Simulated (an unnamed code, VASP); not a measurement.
**Cross-check of BaS between VASP and the unnamed code**

Wanted: the spread between two codes on one cell, functional and k mesh.

Main program and level: unnamed code; plane waves, with VASP 6.6.1 beside it; band structure at HSE06, spin-orbit coupling.

## 1. Starting point

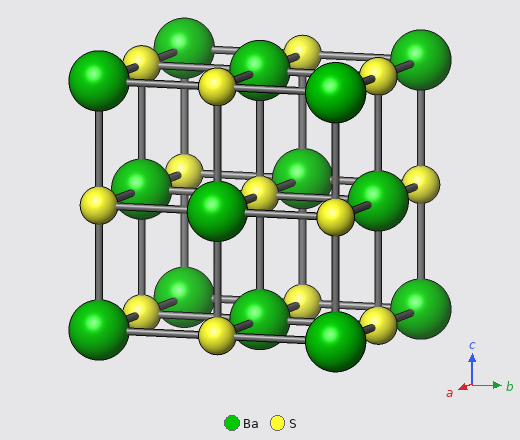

The cell as given, slightly off an axis (barium green, sulfur yellow). This picture shows the conventional cell, with its axes. Some periodic images of atoms are drawn too.

As a file:

```cif
data_structure
_symmetry_space_group_name_H-M 'Fm-3m'
_symmetry_Int_Tables_number 225
_cell_length_a 6.3875
_cell_length_b 6.3875
_cell_length_c 6.3875
_cell_angle_alpha 90.000
_cell_angle_beta 90.000
_cell_angle_gamma 90.000
_cell_volume 260.61
loop_
_atom_site_label
_atom_site_type_symbol
_atom_site_symmetry_multiplicity
_atom_site_Wyckoff_symbol
_atom_site_fract_x
_atom_site_fract_y
_atom_site_fract_z
_atom_site_occupancy
Ba1 Ba 4 a 0.00000 0.00000 0.00000 1
S1 S 4 b 0.50000 0.00000 0.00000 1
```

## 2. The unnamed code: band structure, HSE06, spin-orbit coupling

The unnamed code runs on its fully relativistic PAW (standard-fr) files.

Levels along a path test the potential and the projectors away from the mesh points.

Input file input.yaml:

```yaml
crystal:
  lattice:
    - [0.0, 3.19375, 3.19375]
    - [3.19375, 0.0, 3.19375]
    - [3.19375, 3.19375, 0.0]
  atoms:
    - { symbol: Ba, position: [0.0, 0.0, 0.0] }
    - { symbol: S, position: [0.5, 0.5, 0.5] }
hamiltonian:
  xc: { exchange: pbe, correlation: pbe, exx: { coeff: 0.25, omega: 0.2 } }
  pseudopotentials: { kind: paw_fr }
magnetization:
  noncollinear: true
  spin_orbit: true
kpoints:
  mp_grid: { grid: [4, 4, 4] }
  band_path:
    path:
      - [0.0, 0.0, 0.0]
      - [0.5, 0.0, 0.5]
      - [0.5, 0.22222, 0.72222]
      - [0.40278, 0.34722, 0.75]
      - [0.125, 0.125, 0.25]
      - [0.27778, 0.27778, 0.27778]
      - [0.55556, 0.38889, 0.55556]
      - [0.58333, 0.25, 0.66667]
      - [0.5, 0.30556, 0.69444]
      - [0.48611, 0.48611, 0.52778]
      - [0.625, 0.25, 0.625]
      - [0.5, 0.0, 0.5]
    npoints: 1
scf:
  occupations: { method: gaussian, width: 0.03 }
  n_extra_bands: 14
output:
  forces: true
  stress: true
  eigenvalues: true
```

Command:

```console
$ dft run input.yaml --threads 4 --pin off --max-ram 9216MiB --backend cpu --events-out ev --progress --plain --runs-dir out
```

Numbers of over 12 decimals in the logs are rounded to 6 here.

What it wrote:

```text
Warning: output.stress: scf.convergence.dr2_threshold = 1e-7 eV (the SCF's general default) is looser than the 2e-10 eV advised for a printed stress (1e-10 eV for each atom of the cell: 2). What an SCF threshold leaves in a stress goes as its square root, and in the free energy as the threshold itself, and one threshold admits the most on a small cell: [figures from the program's tests cut] Set scf.convergence.dr2_threshold to 2e-10 eV or tighter. The threshold is an SCF's pass mark: one that does not reach it within its budget of iterations ends unconverged, or closes short of it on a stop that the run arms, and scf.convergence.dr2_threshold's page says what that costs each kind of run
Warning: output.stress: scf.exx.energy_threshold = 1e-6 eV is looser than the 2e-8 eV advised for a stress under a hybrid functional (1e-8 eV for each atom of the cell: 2). Every SCF of the exchange loop can meet its threshold on dr2 while the loop round them stops early: no threshold on dr2 bounds what that leaves in the stress. Set scf.exx.energy_threshold to 2e-8 eV or tighter. The threshold is the loop's pass mark: a loop that does not reach it within its budget of cycles ends unconverged, and scf.exx.energy_threshold's page has the law
scf.n_extra_bands = 14 over 16 filled bands (N_el = 16.0): the run solves 30 bands
Engine: dft, aarch64-unknown-linux-gnu
Pseudopotentials: kind: paw_fr
Pseudopotential: Ba, paw_fr, valence charge 10, recommended cutoff 420 eV (normal), Ba.paw#standard-fr
Pseudopotential: S, paw_fr, valence charge 6, recommended cutoff 420 eV (normal), S.paw#standard-fr
Functional definition: unnamed
  parameter a_1 = 0.25
  parameter omega_1 = 0.2/angstrom
  exchange = pbe_x + (-a_1)*pbe_x_sr(omega_1) + a_1*exact_x_sr(omega_1)
  correlation = pbe_c
non-collinear run that drives no moment, with spin-orbit: no starting moment large enough to seed its density (crystal.atoms[].spin), no starting occupations that ask for one, no magnetisation constraint and no magnetic field, so the semilocal B_xc is pinned to zero
Crystal: 2 atoms, lattice volume = 65.153 Å³
Basis set: ecut = 420 eV, 1243 PW (Γ), exchange–correlation on 64×64×64 points (8 copies of the dense FFT grid, shifted against one another)
Bands: 30, of which v1, the nominal top of the filled ones, is band 16 counted from 1 (15 counted from 0)
Symmetry: 48 space group operations + 48 with time reversal
Magnetic group: BNS 225.117 (UNI 1619), of the structure as read, at distance tolerance 4.0e-5 Å
k-points: 8 of 64
Projection manifold: j_resolved (fully-relativistic pseudo-atomic orbitals)
Non-local potential: Ba, projectors of the file, l = 0: 3, l = 1: 4, l = 2: 4, l = 3: 4
Non-local potential: S, projectors of the file, l = 0: 2, l = 1: 4, l = 2: 4
PAW form: soft (Blöchl's): semilocal exchange-correlation on the pseudo side does not see the compensation charge
PAW frozen core: Ba, regenerated for the run's functional, and the local potential with it (the file was generated under x = pbe(κ = 0.804, μ = 0.219515), c = pbe(β = 0.066725))
PAW frozen core: S, regenerated for the run's functional, and the local potential with it (the file was generated under x = pbe(κ = 0.804, μ = 0.219515), c = pbe(β = 0.066725))
PAW one-centre angular grid: Ba, 194 points (default); XC on 96 Gauss nodes
PAW one-centre angular grid: S, 110 points (default); XC on 64 Gauss nodes
Initial density: superposition of atomic densities (chi_scale 0.1, normalization cell, long waves kept (reshape's long-wave potential 0.00 eV rms))
Initial wavefunctions: pseudopotential atomic-orbital guess
Functional: x = pbe(κ = 0.804, μ = 0.219515), c = pbe(β = 0.066725), warm-up for x = pbe(κ = 0.804, μ = 0.219515) + 0.25 (exact − pbe) at short range (hse, ω = 0.2 Å⁻¹), c = pbe(β = 0.066725)
SCF iter   1: F=—  HF=-6860.668657 eV  |F-HF|=—  |Δ(HF+E_count)|=         —  Δρ=2.09e-2  dr2=4.64e-1  dr2_m=0.00e0 (ungated)  ethr=1.00e-1  |M|=0.00e0 ∫|m|=0.00e0 μB  |m|>n=0.0e0 m-floor=0.0e0 τ_xc=0.0e0  β_m=0.30  ⟨swp⟩=8.1  Hψ=1046  notcnv=0
preconditioner: auto → none  [insulator: Δε(μ)=1.790 eV  Ē_g=13.080 eV  σ=0.030 eV  W_gap=1.00  n_scr=14 (ndim 8)  ℏωp=17.2 eV  f_vac=0.000  D(μ)=0.00/eV (n_scr^D=0)]
SCF iter   2: F=—  HF=-6860.615297 eV  |F-HF|=—  |Δ(HF+E_count)|=   5.34e-2  Δρ=1.31e-2  dr2=1.67e-1  dr2_m=0.00e0 (ungated)  ethr=2.90e-3  |M|=0.00e0 ∫|m|=0.00e0 μB  |m|>n=0.0e0 m-floor=0.0e0 τ_xc=0.0e0  β_m=0.49  ⟨swp⟩=5.4  Hψ=780  notcnv=0  defer=48
iter 3 solved again at ethr=6.03e-5 eV; its pass at ethr=1.04e-3 eV (dr2=9.64e-3 eV) is discarded
SCF iter   3: F=—  HF=-6860.616075 eV  |F-HF|=—  |Δ(HF+E_count)|=   7.77e-4  Δρ=4.06e-3  dr2=1.01e-2  dr2_m=0.00e0 (ungated)  ethr=6.03e-5  |M|=0.00e0 ∫|m|=0.00e0 μB  |m|>n=0.0e0 m-floor=0.0e0 τ_xc=0.0e0  β_m=0.54  ⟨swp⟩=5.4  Hψ=1352  notcnv=0  defer=28
SCF iter   4: F=—  HF=-6860.621600 eV  |F-HF|=—  |Δ(HF+E_count)|=   5.52e-3  Δρ=1.07e-3  dr2=8.31e-4  dr2_m=0.00e0 (ungated)  ethr=6.03e-5  |M|=0.00e0 ∫|m|=0.00e0 μB  |m|>n=0.0e0 m-floor=0.0e0 τ_xc=0.0e0  β_m=0.63  ⟨swp⟩=4.0  Hψ=602  notcnv=0  defer=20
[...]
Frozen-core exchange: fock
SCF iter   1: F=—  HF=-6859.805883 eV  |F-HF|=—  |Δ(HF+E_count)|=         —  Δρ=2.71e-3  dr2=9.24e-3  dr2_m=0.00e0 (ungated)  ethr=2.94e-7  |M|=0.00e0 ∫|m|=0.00e0 μB  |m|>n=0.0e0 m-floor=0.0e0 τ_xc=0.0e0  β_m=0.30  ⟨swp⟩=15.0  Hψ=1834  notcnv=0
preconditioner: auto → none  [insulator: Δε(μ)=3.114 eV  Ē_g=14.849 eV  σ=0.030 eV  W_gap=1.00  n_scr=14 (ndim 8)  ℏωp=17.2 eV  f_vac=0.000  D(μ)=0.00/eV (n_scr^D=0)]
SCF iter   2: F=—  HF=-6859.802909 eV  |F-HF|=—  |Δ(HF+E_count)|=   2.97e-3  Δρ=1.39e-3  dr2=1.21e-3  dr2_m=0.00e0 (ungated)  ethr=2.94e-7  |M|=0.00e0 ∫|m|=0.00e0 μB  |m|>n=0.0e0 m-floor=0.0e0 τ_xc=0.0e0  β_m=0.65  ⟨swp⟩=5.4  Hψ=928  notcnv=0
SCF iter   3: F=—  HF=-6859.805641 eV  |F-HF|=—  |Δ(HF+E_count)|=   2.73e-3  Δρ=6.23e-4  dr2=3.57e-4  dr2_m=0.00e0 (ungated)  ethr=2.94e-7  |M|=0.00e0 ∫|m|=0.00e0 μB  |m|>n=0.0e0 m-floor=0.0e0 τ_xc=0.0e0  β_m=0.65  ⟨swp⟩=5.6  Hψ=838  notcnv=0
SCF iter   4: F=—  HF=-6859.805523 eV  |F-HF|=—  |Δ(HF+E_count)|=   1.18e-4  Δρ=1.07e-4  dr2=7.74e-6  dr2_m=0.00e0 (ungated)  ethr=2.94e-7  |M|=0.00e0 ∫|m|=0.00e0 μB  |m|>n=0.0e0 m-floor=0.0e0 τ_xc=0.0e0  β_m=0.68  ⟨swp⟩=4.6  Hψ=634  notcnv=0
SCF iter   5: F=-6859.805546 eV  HF=-6859.805547 eV  |F-HF|=6.43e-7  |Δ(HF+E_count)|=   2.37e-5  Δρ=5.06e-5  dr2=1.55e-6  dr2_m=0.00e0 (ungated)  ethr=3.39e-8  |M|=0.00e0 ∫|m|=0.00e0 μB  |m|>n=0.0e0 m-floor=0.0e0 τ_xc=0.0e0  ⟨swp⟩=5.0  Hψ=606  notcnv=0  defer=6
SCF 2 stopped early in 5 iterations: F = -6859.805546 eV  dr2 = 1.55e-6
  greatest PAW one-centre occupation: 0.956 electrons in one spin orbital (limit 2), on the Ba atom at site 0 (counted from 0), in its partial waves of l = 0
hybrid outer 1: dexx = +3.166e-3 eV, tail = 7.16e-6 eV
Projection manifold: j_resolved (fully-relativistic pseudo-atomic orbitals)
Exchange kernel: α = 0.2500, screened, ω = 0.2000 Å⁻¹, Wigner–Seitz truncation, v(0) = 1119.4190 eV·Å³, q-mesh 4×4×4, nearest image of the exchange supercell L = 18.07 Å, pair-density grid 18×18×18, without the augmentation charges, whose exchange is taken in its separable form by FFT convolution over the k-point mesh (sized by the pseudopotential files, 25×25×25 at the most), smooth part of the exact exchange by density-matrix convolution
Frozen-core exchange: fock
SCF iter   1: F=—  HF=-6859.805527 eV  |F-HF|=—  |Δ(HF+E_count)|=         —  Δρ=3.18e-5  dr2=5.87e-7  dr2_m=0.00e0 (ungated)  ethr=2.24e-7  |M|=0.00e0 ∫|m|=0.00e0 μB  |m|>n=0.0e0 m-floor=0.0e0 τ_xc=0.0e0  β_m=0.30  ⟨swp⟩=8.0  Hψ=828  notcnv=0
preconditioner: auto → none  [insulator: Δε(μ)=3.082 eV  Ē_g=14.844 eV  σ=0.030 eV  W_gap=1.00  n_scr=14 (ndim 8)  ℏωp=17.2 eV  f_vac=0.000  D(μ)=0.00/eV (n_scr^D=0)]
SCF iter   2: F=—  HF=-6859.805527 eV  |F-HF|=—  |Δ(HF+E_count)|=   2.39e-8  Δρ=8.97e-6  dr2=2.82e-8  dr2_m=0.00e0 (ungated)  ethr=2.63e-9  |M|=0.00e0 ∫|m|=0.00e0 μB  |m|>n=0.0e0 m-floor=0.0e0 τ_xc=0.0e0  β_m=0.65  ⟨swp⟩=3.8  Hψ=460  notcnv=0
SCF iter   3: F=—  HF=-6859.805527 eV  |F-HF|=—  |Δ(HF+E_count)|=   9.72e-8  Δρ=5.58e-6  dr2=2.57e-8  dr2_m=0.00e0 (ungated)  ethr=7.94e-11  |M|=0.00e0 ∫|m|=0.00e0 μB  |m|>n=0.0e0 m-floor=0.0e0 τ_xc=0.0e0  β_m=0.65  ⟨swp⟩=5.6  Hψ=844  notcnv=0  defer=8
SCF iter   4: F=-6859.805527 eV  HF=-6859.805527 eV  |F-HF|=1.38e-10  |Δ(HF+E_count)|=   9.58e-9  Δρ=7.20e-7  dr2=2.14e-10  dr2_m=0.00e0 (ungated)  ethr=7.94e-11  |M|=0.00e0 ∫|m|=0.00e0 μB  |m|>n=0.0e0 m-floor=0.0e0 τ_xc=0.0e0  ⟨swp⟩=4.4  Hψ=556  notcnv=0  defer=2
SCF 3 converged in 4 iterations: F = -6859.805527 eV  dr2 = 2.14e-10
  Residual-converged pass: ⟨swp⟩=3.0  Hψ=446  notcnv=0  max |occ|·‖R‖ = 2.3e-6 eV (tolerance 2.4e-6 eV)  dr2=2.32e-10  dr2_m=0.00e0 (ungated)  dr2_onsite=1.16e-11  max |Δocc| = 0.0e0
hybrid outer 2: dexx = +1.085e-7 eV, tail = 2.09e-9 eV, Δε = 1.01e-3 eV (about 2.11e-5 eV left of the loop's levels)
NSCF: frozen V_eff on 12 k-points
hybrid SCF converged: 2 outer / 9 inner (+5 warm-up), last move |dexx| = 1.08e-7 eV, tail = 2.09e-9 eV
Magnetization: |M| = 0.0000 μB,  M = (+0.0000, +0.0000, +0.0000) μB
Absolute magnetization: 0.0000 μB (∫|m|)
  site 0: m = (+0.0000, +0.0000, +0.0000) μB, |m| = 0.0000 μB  (R = 1.32 Å)
  site 1: m = (+0.0000, +0.0000, +0.0000) μB, |m| = 0.0000 μB  (R = 1.32 Å)
Free energy (F): -6859.805527 eV
Frozen-core exchange: fock
Harris-Foulkes:  -6859.805527 eV  (|F-HF|=1.38e-10)
Internal energy: -6859.805527 eV  (E = F + TS)
E sigma→0 (E₀):  -6859.805527 eV
Fermi energy:    6.725973 eV
--- Per-component energies (eV) ---
  E_band       = -71.928795
  E_kinetic    = 276.371546
  E_local      = -401.526977  (includes V_loc(G=0)·N_el)
  E_nonlocal   = 84.677714
  E_hartree    = 127.514259
  E_xc         = -214.078215
  E_vxc        = -180.590217  (∫ρ·V_xc dr)
  E_exx        = -30.605792  (= α·E_x^exact, valence–valence)
  E_paw        = -5851.684739  (= ΣΔE_a)
  E_vpaw       = -44.677734  (= ΣTr[D̂ρ^β])
  E_aug_tail   = -0.000000  (compensation charges beyond the density's cutoff)
  E_ewald      = -850.237565
  E_core_change = -0.235758  (= ΣΔE_core)
  E_smearing   = -0.000000  (= −TS)
  E_closure    = 0.000000  (closes the sum)
  Σ components = -6859.805527   (vs F -6859.805527, Δ=0.00e0)
--- Forces (eV/Å), atoms counted from 1 ---
  atom   1  Ba    -0.00000000     0.00000000    -0.00000000
  atom   2  S      0.00000000     0.00000000    -0.00000000
  max |Σ_I F_I| component: 6.97e-30 eV/Å
--- Stress (GPa, compression-positive) ---
        0.449955      -0.000000      -0.000000
        0.000000       0.449955      -0.000000
        0.000000      -0.000000       0.449955
  P = ⅓ Tr σ = 0.4500 GPa (4.500 kbar)
--- Band table (eV; the first three rows and the last of 8) ---
  k-point 0: bands = [... 12 lower, 5.1851, 5.1851, 5.1851, 5.1851, 9.8213, 9.8213, 10.1465, 10.1465, ... 10 higher]
  k-point 1: bands = [... 12 lower, 4.4878, 4.4878, 4.5514, 4.5514, 10.3028, 10.3028, 11.0600, 11.0600, ... 10 higher]
  k-point 2: bands = [... 12 lower, 4.0210, 4.0210, 4.0628, 4.0628, 11.7085, 11.7085, 11.9494, 11.9494, ... 10 higher]
  k-point 7: bands = [... 12 lower, 4.5879, 4.5879, 4.7344, 4.7344, 10.4862, 10.4862, 10.5149, 10.5149, ... 10 higher]
```

Run time: 1.7 min. Hardware: 4 threads of Arm Neoverse V2, shared host; peak memory 1.2 GiB; 6 min of CPU time.

The column dr2 measures how far the density is from self-consistency, as an energy; F and HF (Harris–Foulkes) agree once it is small.

(Part 1 of 2 ends here.)

[Lines on the potential files, build, host, timing and source positions are cut from VASP's logs without a mark.]

[Logs are printed without paths, hosts, clocks, repeated set-up lines and the standing remarks that a program may print on its own settings, such as how far it seeks lower states.]

[Hosts, paths, dates, database ids (printed as entryN), source tags and the programs' standing remarks are cut or masked in the printed files.]
